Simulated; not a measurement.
## Single-point calculation of Sn₃₂SO₃₁ (part 1 of 2)

Sn₃₂SO₃₁ (defect cell, 64 atoms in the cell), computed with DFT PBE, scalar-relativistic, plane waves, PAW, spin-polarised.

The structure derives from an entry of the Crystallography Open Database.

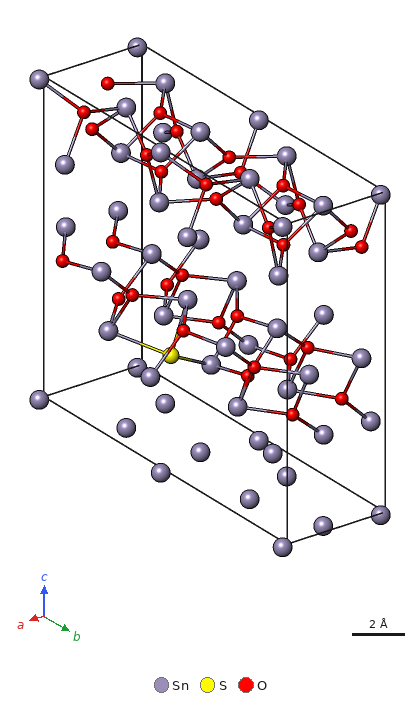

**Figure 1.** The input geometry (ball-and-stick view of the cell of the calculation, seen slightly off an axis). An atom can appear more than once, as a periodic image.

**Input**
```yaml
crystal:
  lattice:
    - [-10.0, 0.0, 0.0]
    - [0.0, -11.44, 0.0]
    - [0.0, 5.72, 11.12]
  atoms:
    - { symbol: Sn, position: [0.0019416007, -0.0180343155, -0.0180530529] }
    - { symbol: Sn, position: [0.0020170187, 0.481137098, -0.0158929567] }
    - { symbol: Sn, position: [0.7571892241, 0.7478540089, -0.0002526596] }
    - { symbol: Sn, position: [0.7551810038, 0.2401105391, -0.0115137817] }
    - { symbol: Sn, position: [0.5054686079, 0.4440217447, -0.0188136657] }
    - { symbol: Sn, position: [0.5017894358, -0.0528395293, -0.0176287116] }
    - { symbol: Sn, position: [0.2549496971, 0.1986026564, -0.0049628909] }
    - { symbol: Sn, position: [0.2535743212, 0.6971338054, -0.0030986369] }
    - { symbol: Sn, position: [0.0001397609, 0.236662015, 0.4991617338] }
    - { symbol: Sn, position: [-0.0027006602, 0.7465821968, 0.4984428755] }
    - { symbol: Sn, position: [0.747160851, -0.0116755378, 0.4984691704] }
    - { symbol: Sn, position: [0.7624210903, 0.4947614824, 0.5064582868] }
    - { symbol: Sn, position: [0.4894002574, 0.752924975, 0.5086447608] }
    - { symbol: Sn, position: [0.5032419353, 0.2435054209, 0.5075733036] }
    - { symbol: Sn, position: [0.2485616948, 0.4905082473, 0.5116160426] }
    - { symbol: Sn, position: [0.2414046422, -0.0005441111, 0.5035937355] }
    - { symbol: Sn, position: [0.7575015039, 0.1676488494, 0.257732193] }
    - { symbol: Sn, position: [0.7331919311, 0.6889524526, 0.2587736871] }
    - { symbol: Sn, position: [0.4934978924, 0.9456928708, 0.2656454418] }
    - { symbol: Sn, position: [0.4536354777, 0.4675472753, 0.2597595627] }
    - { symbol: Sn, position: [0.2477134079, 0.6976343109, 0.2679291879] }
    - { symbol: Sn, position: [0.2569131274, 0.1928791809, 0.2672733925] }
    - { symbol: Sn, position: [0.0058833666, 0.4401562614, 0.2644718876] }
    - { symbol: Sn, position: [-0.0005477481, 0.9403928959, 0.2552912565] }
    - { symbol: Sn, position: [0.7496150453, 0.373327808, 0.7530070415] }
    - { symbol: Sn, position: [0.7476808834, 0.8627798099, 0.7493904103] }
    - { symbol: Sn, position: [0.5033058172, 0.1167418629, 0.7644154047] }
    - { symbol: Sn, position: [0.5016509606, 0.6188777673, 0.7719028025] }
    - { symbol: Sn, position: [0.2497659706, 0.8250841261, 0.7550715277] }
    - { symbol: Sn, position: [0.2517537303, 0.3273820851, 0.7553606936] }
    - { symbol: Sn, position: [0.0017334633, 0.5908355233, 0.7699232031] }
    - { symbol: Sn, position: [0.0038131573, 0.0879902255, 0.7647408154] }
    - { symbol: S, position: [0.6909245444, 0.397654471, 0.2804591811] }
    - { symbol: O, position: [0.6688721779, 0.8886144313, 0.3196840432] }
    - { symbol: O, position: [0.422164287, 0.0501476267, 0.4483853543] }
    - { symbol: O, position: [0.4129210288, 0.5585202128, 0.4496527867] }
    - { symbol: O, position: [0.1728807378, 0.8909745482, 0.320588311] }
    - { symbol: O, position: [0.1811097143, 0.3885972091, 0.3278581618] }
    - { symbol: O, position: [0.9408228034, 0.5495885212, 0.4529947982] }
    - { symbol: O, position: [0.9182575657, 0.0439555944, 0.4355048092] }
    - { symbol: O, position: [0.8364716916, 0.3574349414, 0.9025896169] }
    - { symbol: O, position: [0.8344695905, 0.8574116925, 0.905560779] }
    - { symbol: O, position: [0.675448389, 0.0674014888, 0.8335168434] }
    - { symbol: O, position: [0.6706704424, 0.5757750048, 0.8491003808] }
    - { symbol: O, position: [0.431025618, 0.7542603505, 0.9490412937] }
    - { symbol: O, position: [0.4335293019, 0.2499082608, 0.9433667873] }
    - { symbol: O, position: [0.0767837476, 0.437097617, 0.807591723] }
    - { symbol: O, position: [0.0731725609, -0.0676669329, 0.8034237383] }
    - { symbol: O, position: [0.8302387836, 0.2950738871, 0.436055126] }
    - { symbol: O, position: [0.8164259027, 0.7907595287, 0.4374809929] }
    - { symbol: O, position: [0.5783004581, 0.1371672781, 0.325995092] }
    - { symbol: O, position: [0.5487408638, 0.6565133008, 0.3220883063] }
    - { symbol: O, position: [0.3102153292, 0.8061666938, 0.4546686309] }
    - { symbol: O, position: [0.3291101664, 0.2976317174, 0.4491700856] }
    - { symbol: O, position: [0.0699225678, 0.6386449137, 0.3171207319] }
    - { symbol: O, position: [0.0784244048, 0.1352401042, 0.3184643777] }
    - { symbol: O, position: [0.5746301368, 0.3114702467, 0.8027028948] }
    - { symbol: O, position: [0.5704395846, 0.8115369942, 0.8043872213] }
    - { symbol: O, position: [0.3320629414, -0.0068181734, 0.9072369267] }
    - { symbol: O, position: [0.3368024926, 0.4945074016, 0.9082546599] }
    - { symbol: O, position: [0.1697395597, 0.7144957945, 0.845543573] }
    - { symbol: O, position: [0.1714239831, 0.212436472, 0.8422601058] }
    - { symbol: O, position: [0.9333497339, 0.6400524833, 0.9501599274] }
    - { symbol: O, position: [0.9357910477, 0.1388003767, 0.9449855133] }
magnetization:
  spin_polarized: true
basis:
  ecutwfc: 420
  fft_grid_basis: typed
kpoints:
  mp_grid: { grid: [1, 1, 1] }
hamiltonian:
  xc: pbe
  pseudopotentials: { kind: paw }
scf:
  occupations: { method: gaussian, width: 0.05 }
  n_extra_bands: 23
output:
  forces: true
  stress: false
  eigenvalues: true
  bader: false
  write_density: false
  volumetric_format: npy
  populations: true
  band_densities:
    - { e_range: [-1.44, -0.83] }
    - { e_range: [0.83, 1.44] }
    - { e_range: [0.81, 0.87] }
    - { e_range: [1.27, 1.33] }
  dos:
    e_range: [-30, 8]
    de: 0.02
    method: { smearing: { sigma: 0.03, scheme: gaussian } }
    projected: { site_lists: { O: [O], S: [S], Sn: [Sn] } }
checkpoint:
  read: start.run
  write: ck
  compress: false
  write_wavefunctions: false
  write_every: 100000
```

Hardware: 8 threads of Arm Neoverse N1, 98 GiB of memory available, shared host.

Launch command:
```bash
dft run input.yaml --threads 8 --pin off --max-ram 16384MiB --backend cpu --events-out ev --progress --plain --runs-dir out
```

**Output**
```
Warning: checkpoint.read: spin seed differs: saved 6c12b3711ebe…, current ec00cef56297…; the loaded state replaces the seed-built initial guess (but the starting_ns of a DFT+U solve that opens without the state's occupation matrices), so the run may converge into the producing seed's basin, or, where the symmetry group that follows from this deck's starting moments and starting_ns does not hold the saved magnetisation, lose that magnetisation at its first build. Where atoms have moved since the state was saved, this difference can also decide whether moments are moved with them. A self-consistent run of this deck without the state starts from its starting moments and, under a DFT+U term, its starting_ns
scf.n_extra_bands = 23 over 320 filled bands (N_el = 640.0): the run solves 343 bands
Engine: dft, aarch64-unknown-linux-gnu
Pseudopotentials: kind: paw
Pseudopotential: Sn, paw, valence charge 14, recommended cutoff 420 eV (normal), Sn.paw
Pseudopotential: S, paw, valence charge 6, recommended cutoff 420 eV (normal), S.paw
Pseudopotential: O, paw, valence charge 6, recommended cutoff 420 eV (normal), O.paw
Functional definition: PBE
  parameter kappa = 0.804
  parameter beta = 0.06672455060314922
  exchange = pbe_x(kappa = kappa, mu = beta*pi^2/3)
  correlation = pbe_c(beta = beta)
Crystal: 64 atoms, lattice volume = 1272.128 Å³
Basis set: ecut = 420 eV, 24819 PW (Γ), exchange–correlation on 144×160×180 points (8 copies of the dense FFT grid, shifted against one another)
Bands: 343, of which v1, the nominal top of the filled ones, is band 320 counted from 1 (319 counted from 0)
Symmetry: 1 space group operations
Space group: P1 (ITA 1), of the structure as read, at distance tolerance 1.1e-4 Å
k-points: 1
Non-local potential: Sn, projectors of the file, l = 0: 2, l = 1: 2, l = 2: 2, l = 3: 2
Non-local potential: S, projectors of the file, l = 0: 2, l = 1: 2, l = 2: 2
Non-local potential: O, projectors of the file, l = 0: 2, l = 1: 2, l = 2: 1
PAW form: soft (Blöchl's): semilocal exchange-correlation on the pseudo side does not see the compensation charge
PAW one-centre angular grid: Sn, 590 points (default); XC on 64 Gauss nodes
PAW one-centre angular grid: S, 110 points (default); XC on 64 Gauss nodes
PAW one-centre angular grid: O, 110 points (default); XC on 64 Gauss nodes
Initial density: read from a saved state, or passed on in memory by an earlier SCF of this step, an earlier step, the calling program or the single point that the run made first
Stability of the state it starts from, as read at its close in the collinear treatment: not read negative (Ritz values of 1 − χ₀K, real part plus size of imaginary part, from 0.77 to 0.80, by its mixing steps under no symmetry); its run was given moments
Initial wavefunctions: pseudopotential atomic-orbital guess
Functional: x = pbe(κ = 0.804, μ = 0.2195149727645171), c = pbe(β = 0.06672455060314922)
iter 1 solved again at ethr=5.80e-8 eV; its pass at ethr=3.10e-3 eV (dr2=3.71e-4 eV) is discarded
SCF iter   1: F=—  HF=-211267.104027 eV  |F-HF|=—  |Δ(HF+E_count)|=         —  Δρ=3.22e-7 (↑3.08e-7 ↓3.22e-7)  dr2=3.66e-9  dr2_m=1.94e-10  M=0.000 μB ∫|m|=0.000 μB  β_m=0.30  ethr=5.80e-8  ⟨swp⟩=4.0  Hψ=5124  notcnv=0
eigensolver tolerance schedule: the retry pair's looser diagonalisation over-reported the residual by 101362.63 of it (diagonalisation noise at an unbounded share of the residual, at the tolerance the schedule requests for it); recorded, not acted on — ethr = c·dr2/N_el stays at c = 1.0e-1
preconditioner: auto → Resta (q_TF=auto, 2.433 Å⁻¹)  ε∞=3.6  [insulator: Δε(μ)=1.671 eV  Ē_g=16.228 eV  σ=0.050 eV  W_gap=1.00  n_scr=306 (ndim 8)  ℏωp=26.3 eV  f_vac=0.034  D(μ)=0.00/eV (n_scr^D=0)  ε∞_Penn≈3.6]
spin=Collinear: Resta preconditioning applied to the charge; magnetization (m = ρ↑ − ρ↓) channel mixes plain (no charge-response kernel on spin).
SCF iter   2: F=—  HF=-211267.104246 eV  |F-HF|=—  |Δ(HF+E_count)|=   2.19e-4  Δρ=2.06e-7 (↑2.06e-7 ↓1.87e-7)  dr2=1.53e-9  dr2_m=1.28e-10  M=0.000 μB ∫|m|=0.000 μB  β_m=0.31  ethr=1.00e-12  ⟨swp⟩=8.0  Hψ=3110  notcnv=0
SCF iter   3: F=-211267.104246 eV  HF=-211267.104246 eV  |F-HF|=1.02e-9  |Δ(HF+E_count)|=  3.78e-10  Δρ=1.36e-7 (↑1.36e-7 ↓1.27e-7)  dr2=7.33e-10  dr2_m=8.62e-11  M=0.000 μB ∫|m|=0.000 μB  ethr=1.00e-12  ⟨swp⟩=1.0  Hψ=1380  notcnv=0
SCF 1 converged in 3 iterations: F = -211267.104246 eV  dr2 = 7.33e-10
  greatest PAW one-centre occupation: 0.993 electrons in one spin orbital (limit 2), on the Sn atom at site 27 (counted from 0), in its partial waves of l = 2
NSCF: frozen V_eff on 1 k-points
SCF converged after 3 iterations
Magnetization: 0.0000 μB (320.0000 up, 320.0000 down)
Absolute magnetization: 0.0000 μB (∫|ρ↑−ρ↓|, with the PAW one-centre terms)
Spin contamination: 0.0000 ħ² per cell (⟨S²⟩ above its minimum at these occupations)
Per-site moments (μB) at R_I (Å): [(2.4843418319112076e-9, 0.8752657287183478), (2.529957708838788e-9, 0.8713988254587922), (1.1204251474396102e-9, 0.8562794448338723), (-7.958061231308788e-9, 0.8578007012262405), (4.9013920633365135e-9, 0.8742689315737056), (6.383455954857684e-9, 0.8743811275009907), (1.8179062812318836e-9, 0.855178462478898), (3.5494709850253765e-9, 0.8545820379254367), (3.432460463991141e-8, 0.8690286306513392), (2.198014688844575e-9, 0.8711990258389601), (4.24333646261998e-9, 0.8663287739660163), (4.7223977829291276e-8, 0.8659271701930077), (2.847400973224335e-9, 0.8665829750767037), (4.2300338258225154e-9, 0.861591010063388), (2.0227479421682404e-9, 0.8710188768188678), (4.415436954171033e-9, 0.8698359875742464), (4.454094230431586e-8, 0.8587419617856544), (1.8263310476044512e-9, 0.8687600083135996), (1.2654448172863675e-9, 0.861552469885827), (8.240774307436443e-9, 0.8872817591239495), (3.9593983688809745e-9, 0.862758718850885), (3.2193497921833756e-9, 0.8668932921978044), (-4.5366397523880377e-10, 0.8725446417326446), (2.0278031530055712e-9, 0.8668783359741332), (4.858463595689504e-9, 0.8604601046783622), (3.990895400930449e-9, 0.858049463950479), (3.4690277886521715e-9, 0.8725919081641137), (2.1658404096457405e-9, 0.871856861063712), (2.7771485000867832e-9, 0.8564507965890282), (2.3139954851048316e-9, 0.8567158631355356), (3.6255931676028884e-9, 0.8744887770003092), (3.506107217745343e-9, 0.8763375101800277), (-6.462505292911861e-7, 1.0537959693855388), (5.0325897333822924e-9, 0.861552469885827), (6.048983770666224e-9, 0.8698359875742464), (1.2856794854093476e-8, 0.8710188768188678), (5.423617176752156e-8, 0.8668783359741332), (2.7643675595636568e-8, 0.8725446417326446), (1.9609279829025915e-7, 0.8659271701930077), (5.3652055979677854e-8, 0.8663287739660163), (4.954289699193426e-10, 0.8713988254587922), (1.0940320216494804e-8, 0.8752657287183478), (1.5220731741353604e-8, 0.8725919081641137), (-1.3243910177662476e-8, 0.871856861063712), (2.7673884554089434e-8, 0.8545820379254367), (4.421565507493565e-9, 0.855178462478898), (3.0357516666143785e-8, 0.8567158631355356), (7.533411824914487e-9, 0.8564507965890282), (-2.942817475049805e-6, 0.8690286306513392), (2.069348045148076e-9, 0.8711990258389601), (1.9413639312458037e-7, 0.8587419617856544), (-2.272311178491559e-8, 0.8687600083135996), (1.0816651382865319e-8, 0.8665829750767037), (2.327751144434427e-8, 0.861591010063388), (-6.0564861807959764e-9, 0.862758718850885), (5.086877511038507e-8, 0.8668932921978044), (1.023109273257116e-8, 0.8604601046783622), (-3.726753044196548e-9, 0.858049463950479), (6.918899089647737e-10, 0.8743811275009907), (-1.2207848477856872e-10, 0.8742689315737056), (1.5241450653374073e-8, 0.8744887770003092), (-4.8926583115072485e-9, 0.8763375101800277), (2.214338351315174e-8, 0.8562794448338723), (-1.4563292373597138e-8, 0.8578007012262405)]
Free energy (F): -211267.104246 eV
Harris-Foulkes:  -211267.104246 eV  (|F-HF|=1.02e-9)
Internal energy: -211267.104246 eV  (E = F + TS)
E sigma→0 (E₀):  -211267.104246 eV
Fermi energy:    8.191508 eV
```

Time and hardware: the run behind this (64 atoms in its input, 3 SCF iterations) took 63 s of wall time on 8 threads of Arm Neoverse N1. The machine was shared, and the program was a development build.
